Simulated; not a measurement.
# Run report: Te, field-gradient calculation

- system: Te (P-1, 3 atoms in the cell)
- method: DFT, PBE, PAW with the program's default frozen-core files, scalar-relativistic, no spin polarisation

The structure derives from an entry of the Crystallography Open Database. It belongs to a series of runs on one base structure; here: equal xy, yz and zx shear strains of -3 %, PAW files. Figures and captions count atoms from 1; the log counts them from 0 in places.

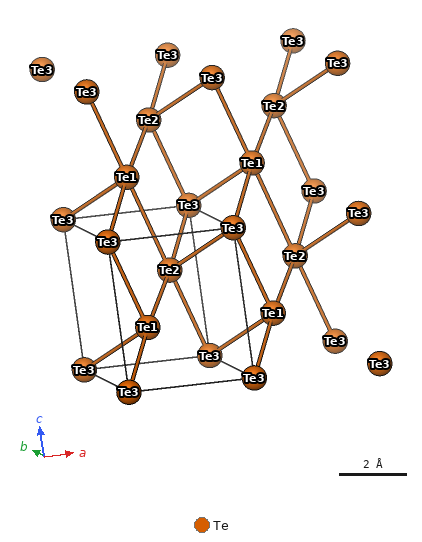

The structure as given in the input (ball-and-stick view of the cell of the calculation, set on other vectors, repeated 2 × 1 × 2, seen slightly off an axis; atoms are numbered from 1 in the order of the input). Near neighbours in the crystal (not all of them lie inside the picture): Te has 6 Te at 2.96 to 3.21 Å.

The input:
```yaml
crystal:
  lattice:
    - [4.269668, -2.4347115, -0.0279435]
    - [4.198532, 2.3076885, -0.0990795]
    - [-0.18981025, -0.0574035, 3.95930675]
  atoms:
    - { symbol: Te, position: [0.676, 0.676, 0.675] }
    - { symbol: Te, position: [0.324, 0.324, 0.325] }
    - { symbol: Te, position: [0.0, 0.0, 0.0] }
kpoints:
  mp_grid: { grid: [8, 8, 8] }
scf:
  occupations: { method: fermi_dirac, width: 0.05 }
hamiltonian:
  xc: pbe
  pseudopotentials: { kind: paw }
output:
  forces: true
  stress: true
  eigenvalues: true
  efg: { contact_densities: true }
  write_density: true
  write_potential: true
  elf: true
  volumetric_format: npy
```

Run on 1 thread of Arm Neoverse V1, 24 GiB of memory available, shared host.

Launched with:
```bash
dft run input.yaml --threads 1 --pin off --max-ram 4096MiB --backend cpu --events-out ev --progress --plain --runs-dir out
```

Output:
```
Te: output.efg is read without spin–orbit coupling, which moves field gradients at and beside such atoms by some per cent and up to a factor of two; PAW files take it under magnetization.noncollinear and magnetization.spin_orbit
Engine: dft, aarch64-unknown-linux-gnu
Pseudopotentials: kind: paw
Pseudopotential: Te, paw, valence charge 16, recommended cutoff 420 eV (normal), Te.paw
Functional definition: PBE
  parameter kappa = 0.804
  parameter beta = 0.06672455060314922
  exchange = pbe_x(kappa = kappa, mu = beta*pi^2/3)
  correlation = pbe_c(beta = beta)
Crystal: 3 atoms, lattice volume = 79.409 Å³
Basis set: ecut = 420 eV, 1539 PW (Γ), exchange–correlation on 72×72×54 points (8 copies of the dense FFT grid, shifted against one another)
Bands: 29, of which v1, the nominal top of the filled ones, is band 24 counted from 1 (23 counted from 0)
Symmetry: 2 space group operations
Space group: P-1 (ITA 2), of the structure as read, at distance tolerance 4.3e-5 Å
k-points: 260 of 512
Non-local potential: Te, projectors of the file, l = 0: 2, l = 1: 2, l = 2: 2, l = 3: 2
PAW form: soft (Blöchl's): semilocal exchange-correlation on the pseudo side does not see the compensation charge
PAW one-centre angular grid: Te, 590 points (default); XC on 64 Gauss nodes
Initial density: superposition of atomic densities (neutral atoms: chi_scale 0, normalization atom), corrected by the library's trained network
Initial wavefunctions: pseudopotential atomic-orbital guess
Functional: x = pbe(κ = 0.804, μ = 0.2195149727645171), c = pbe(β = 0.06672455060314922)
SCF iter   1: F=—  HF=-20939.140927 eV  |F-HF|=—  |Δ(HF+E_count)|=         —  Δρ=1.77e-3  dr2=2.10e-3  ethr=1.77e-3  ⟨swp⟩=7.6  Hψ=35014  notcnv=0
preconditioner: auto → Kerker (q_TF=auto, 2.509 Å⁻¹)  [metal: Δε(μ)=0.008 eV  Ē_g=9.225 eV  σ=0.050 eV  W_gap=0.04  n_scr=20 (ndim 8)  ℏωp=17.7 eV  f_vac=0.000  D(μ)=1.88/eV (n_scr^D=8)]
SCF iter   2: F=—  HF=-20939.139166 eV  |F-HF|=—  |Δ(HF+E_count)|=   1.76e-3  Δρ=1.07e-3  dr2=8.03e-4  ethr=4.38e-6  ⟨swp⟩=2.0  Hψ=15919  notcnv=0  defer=5
SCF iter   3: F=—  HF=-20939.139173 eV  |F-HF|=—  |Δ(HF+E_count)|=   6.43e-6  Δρ=4.66e-4  dr2=1.86e-4  ethr=1.67e-6  ⟨swp⟩=2.1  Hψ=13767  notcnv=0  defer=5
SCF iter   4: F=—  HF=-20939.139169 eV  |F-HF|=—  |Δ(HF+E_count)|=   3.38e-6  Δρ=1.31e-4  dr2=1.10e-5  ethr=3.88e-7  ⟨swp⟩=2.0  Hψ=9835  notcnv=0  defer=5
SCF iter   5: F=—  HF=-20939.139148 eV  |F-HF|=—  |Δ(HF+E_count)|=   2.11e-5  Δρ=2.62e-5  dr2=6.43e-7  ethr=2.29e-8  ⟨swp⟩=2.0  Hψ=13745  notcnv=0  defer=5
SCF iter   6: F=—  HF=-20939.139148 eV  |F-HF|=—  |Δ(HF+E_count)|=   1.54e-7  Δρ=1.58e-5  dr2=1.38e-7  ethr=2.08e-10  ⟨swp⟩=12.1  Hψ=61431  notcnv=0
SCF iter   7: F=-20939.139148 eV  HF=-20939.139148 eV  |F-HF|=2.50e-8  |Δ(HF+E_count)|=   1.04e-7  Δρ=5.95e-6  dr2=1.83e-8  ethr=2.08e-10  ⟨swp⟩=8.8  Hψ=47520  notcnv=0
SCF 1 converged in 7 iterations: F = -20939.139148 eV  dr2 = 1.83e-8
  greatest PAW one-centre occupation: 0.998 electrons in one spin orbital (limit 2), on the Te atom at site 2 (counted from 0), in its partial waves of l = 2
SCF converged after 7 iterations
Free energy (F): -20939.139148 eV
Harris-Foulkes:  -20939.139148 eV  (|F-HF|=2.50e-8)
Internal energy: -20939.124043 eV  (E = F + TS)
E sigma→0 (E₀):  -20939.131595 eV
Entropy (-TS):   -0.015105 eV (-5.035 meV/atom)
Fermi energy:    12.629970 eV
--- Per-component energies (eV) ---
  E_band       = -624.982706
  E_kinetic    = 546.250488
  E_local      = -2974.817762  (includes V_loc(G=0)·N_el)
  E_nonlocal   = -931.209377
  E_hartree    = 2094.303557
  E_xc         = -375.583227
  E_vxc        = -316.041902  (∫ρ·V_xc dr)
  E_paw        = -13985.865788  (= ΣΔE_a)
  E_vpaw       = -1137.780722  (= ΣTr[D̂ρ^β])
  E_aug_tail   = -0.000572  (compensation charges beyond the density's cutoff)
  E_ewald      = -5312.201362
  E_smearing   = -0.015105  (= −TS)
  E_closure    = -0.000000  (closes the sum)
  Σ components = -20939.139148   (vs F -20939.139148, Δ=0.00e0)
--- Forces (eV/Å), atoms counted from 1 ---
  atom   1  Te    -0.49459829     0.00393687    -0.24078775
  atom   2  Te     0.49459829    -0.00393687     0.24078775
  atom   3  Te     0.00000000     0.00000000     0.00000000
  max |Σ_I F_I| component: 0.00e0 eV/Å
--- Stress (GPa, compression-positive) ---
       10.037070       0.503742       2.331320
        0.503742       8.370705       0.711350
        2.331320       0.711350      10.234689
  P = ⅓ Tr σ = 9.5475 GPa (95.475 kbar)
--- PAW observables at the nuclei: V_zz in 10²¹ V/m², potentials from the cell's mean, atoms counted from 1 ---
  atom   1  Te V_zz =   -28.367023   η = 0.1740   by run symmetry: allowed
            electrostatic potential = -8651.455337 V   contact ρ = 1468788.091572 e/Å³
  atom   2  Te V_zz =   -28.367023   η = 0.1740   by run symmetry: allowed
            electrostatic potential = -8651.455337 V   contact ρ = 1468788.091572 e/Å³
  atom   3  Te V_zz =   -32.805326   η = 0.6823   by run symmetry: allowed
            electrostatic potential = -8651.432927 V   contact ρ = 1468790.128766 e/Å³
--- Band table (eV; the first three rows and the last of 260) ---
  k-point 0: bands = ["-24.9112", "-24.8890", "-24.8611", "-24.8500", "-24.8415", "-24.8311", "-24.7939", "-24.7726", "-24.7544", "-24.7501", "-24.7498", "-24.7486", "-24.7466", "-24.7386", "-24.7307", "-2.1997", "3.0425", "3.1114", "7.8516", "8.2193", "8.6539", "8.7803", "10.4331", "10.7660", "14.1236", "15.3857", "16.2403", "18.1716", "18.5016"]
  k-point 1: bands = ["-24.9102", "-24.8884", "-24.8613", "-24.8514", "-24.8416", "-24.8326", "-24.7948", "-24.7722", "-24.7582", "-24.7539", "-24.7515", "-24.7451", "-24.7410", "-24.7357", "-24.7305", "-2.0720", "2.4251", "3.5940", "7.8772", "8.3434", "8.8006", "8.8993", "9.7048", "11.4499", "13.4980", "14.6753", "15.5069", "17.3881", "18.1830"]
  k-point 2: bands = ["-24.9076", "-24.8867", "-24.8615", "-24.8542", "-24.8430", "-24.8365", "-24.7965", "-24.7710", "-24.7629", "-24.7590", "-24.7502", "-24.7415", "-24.7352", "-24.7305", "-24.7295", "-1.6946", "1.5995", "4.0295", "7.9658", "8.6397", "9.0519", "9.3260", "9.4200", "11.5211", "12.2302", "13.3200", "14.0884", "16.5858", "17.3317"]
  k-point 259: bands = ["-24.9049", "-24.9018", "-24.8493", "-24.8429", "-24.8259", "-24.8211", "-24.8128", "-24.7725", "-24.7709", "-24.7662", "-24.7537", "-24.7534", "-24.7355", "-24.7316", "-24.7196", "0.7405", "0.9795", "1.2779", "5.6855", "8.5492", "8.6402", "8.8646", "8.9876", "13.9892", "14.3929", "14.9616", "15.1349", "19.1428", "19.7017"]
```

File rho_z.tsv:
```
# z_ang	rho[e/angstrom^3]
# format = dft-planar-average/11
# lattice	4.269668000	-2.434711500	-0.027943500
# lattice	4.198532000	2.307688500	-0.099079500
# lattice	-0.189810250	-0.057403500	3.959306750
# sites	3
# site	52	5.596381281	-0.124614911	2.586664508
# site	52	2.682008469	-0.059811590	1.245619242
# site	52	0.000000000	0.000000000	0.000000000
0.000000	8.298054e-1
0.146825	7.785962e-1
0.293650	6.502273e-1
0.440474	5.043039e-1
0.587299	4.115659e-1
0.734124	4.236693e-1
0.880949	5.329274e-1
1.027774	6.791671e-1
1.174598	7.922469e-1
1.321423	8.178065e-1
1.468248	7.416910e-1
1.615073	5.992472e-1
1.761898	4.530054e-1
1.908722	3.609676e-1
2.055547	3.609676e-1
2.202372	4.530054e-1
2.349197	5.992472e-1
2.496022	7.416910e-1
2.642846	8.178065e-1
2.789671	7.922469e-1
2.936496	6.791671e-1
3.083321	5.329274e-1
3.230146	4.236693e-1
3.376970	4.115659e-1
3.523795	5.043039e-1
3.670620	6.502273e-1
3.817445	7.785962e-1
```

File v_z.tsv:
```
# z_ang	v_es[eV]	v_tot[eV]
# format = dft-planar-average/11
# xc	pbe
# density_cutoff_ev	1680
# datasets	Te=:simpson_from_first_knot:soft
# lattice	4.269668000	-2.434711500	-0.027943500
# lattice	4.198532000	2.307688500	-0.099079500
# lattice	-0.189810250	-0.057403500	3.959306750
# sites	3
# site	52	5.596381281	-0.124614911	2.586664508
# site	52	2.682008469	-0.059811590	1.245619242
# site	52	0.000000000	0.000000000	0.000000000
0.000000	1.251401e1	1.861887e0
0.146825	1.204490e1	1.409040e0
0.293650	1.072880e1	1.418726e-1
0.440474	9.135270e0	-1.373156e0
0.587299	8.146885e0	-2.320344e0
0.734124	8.304969e0	-2.167252e0
0.880949	9.540511e0	-9.358604e-1
1.027774	1.120145e1	7.023998e-1
1.174598	1.242258e1	1.916721e0
1.321423	1.277199e1	2.285915e0
1.468248	1.224980e1	1.812788e0
1.615073	1.103864e1	6.823298e-1
1.761898	9.541470e0	-7.211514e-1
1.908722	8.496857e0	-1.723148e0
2.055547	8.496857e0	-1.723148e0
2.202372	9.541470e0	-7.211514e-1
2.349197	1.103864e1	6.823298e-1
2.496022	1.224980e1	1.812788e0
2.642846	1.277199e1	2.285915e0
2.789671	1.242258e1	1.916721e0
2.936496	1.120145e1	7.023998e-1
3.083321	9.540511e0	-9.358604e-1
3.230146	8.304969e0	-2.167252e0
3.376970	8.146885e0	-2.320344e0
3.523795	9.135270e0	-1.373156e0
3.670620	1.072880e1	1.418726e-1
3.817445	1.204490e1	1.409040e0
```

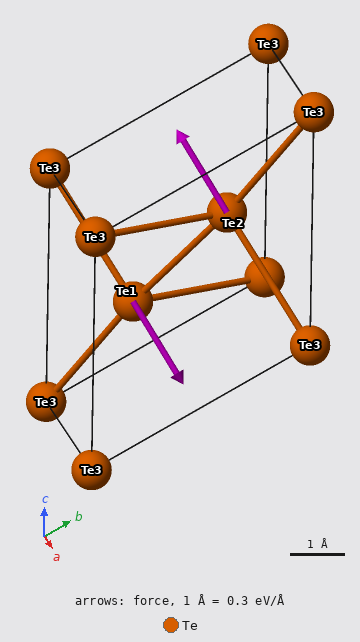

Forces on the atoms as pink arrows (ball-and-stick view of the cell of the calculation, set on other vectors, seen slightly off an axis; atoms are numbered from 1 in the order of the input). The largest act on Te1, Te2 (0.55 eV/Å). The geometry is not a stationary point of this energy.

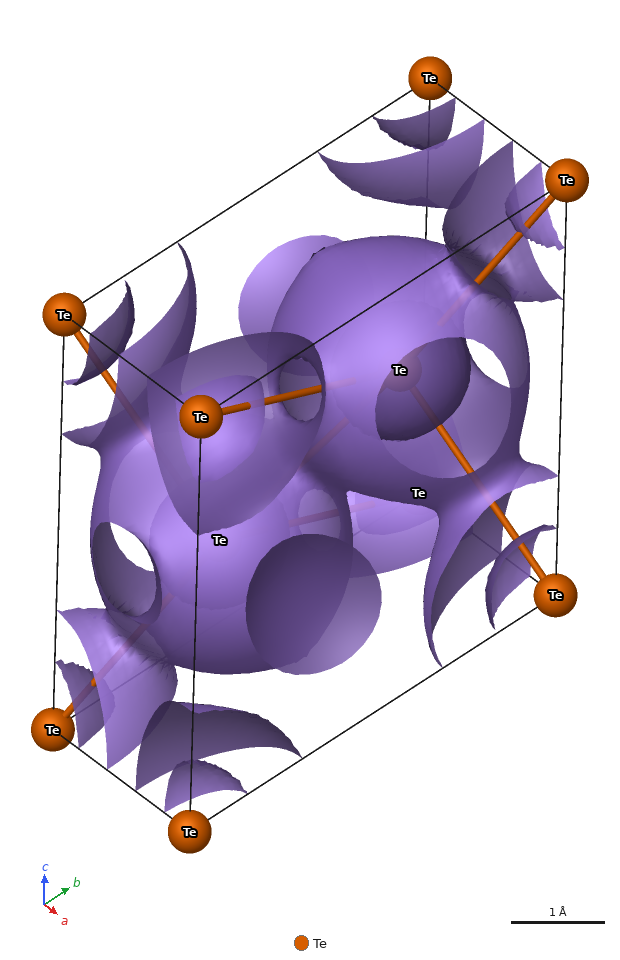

Isosurface of the electron localisation function at 0.4 (purple), seen slightly off an axis. Only the valence region is drawn (cores and ρ < 0.01 e/Å³ removed). Sticks mark near contacts. The outline is the cell set on symmetry axes. The ELF exceeds this value in one network that runs through the whole crystal, counted in one cell of 3 atoms. Profiles from the grid: Te–Te (2.96 Å): the ELF is about 0.55 at the midpoint. Te–Te (3.05 Å): the ELF is about 0.50 at the midpoint. The fields are those of the smooth PAW valence density.

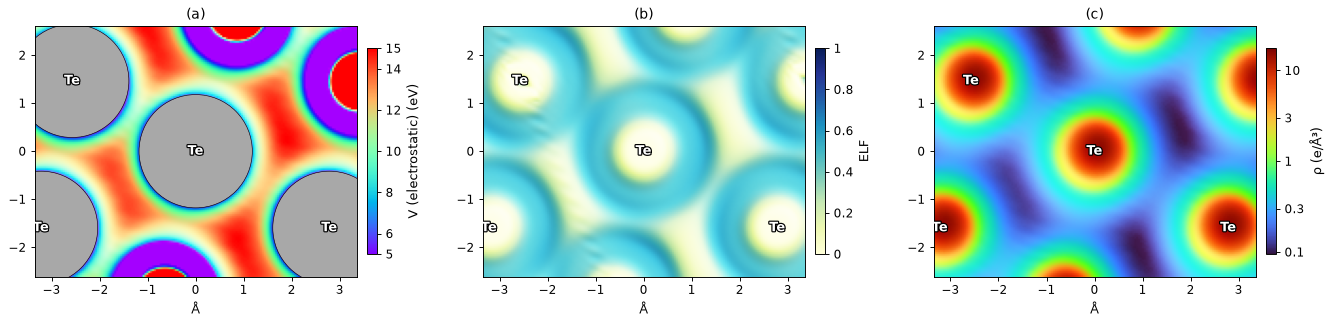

(a) electrostatic potential (local pseudopotential plus Hartree) felt by an electron; (b) electron localisation function; (c) valence electron density on the (111) plane of the conventional cell. Grey discs, where drawn, cover atomic cores. The section cuts through Te sites. Te–Te (2.96 Å): the density is about 0.33 e/Å³ at the midpoint; the ELF is about 0.55 at the midpoint. Te–Te (3.13 Å): ρ is about 0.25 e/Å³ halfway; the ELF is about 0.45 at the midpoint. Te–Te (3.21 Å): ρ is about 0.22 e/Å³ halfway; the ELF is about 0.40 at the midpoint. Away from the nuclei the density in this plane falls to 0.09 e/Å³ at its lowest. Outside the cores the potential energy rises away from the atoms and is highest about 1.9 Å from the nearest atoms; outside the discs it spans about 10 eV, and its zero is arbitrary.

Summary:

- outcome: converged
- space group (tolerance 0.01 Å): P-1 (2)
- electrons treated: 48
- free energy: −20939.1391 eV
- Fermi energy: 12.630 eV
- pressure: 9.55 GPa
- field gradient V_zz (10²¹ V/m²): Te −28.37, Te −28.37, Te −32.81
- largest force (length of the vector): 0.550 eV/Å
- wall time: 51 s
- peak memory: 0.66 GiB

Notes:

The program warns: the field gradients leave out spin–orbit coupling. The cell is under a pressure of 9.5 GPa at this level, so it is not at its equilibrium volume.
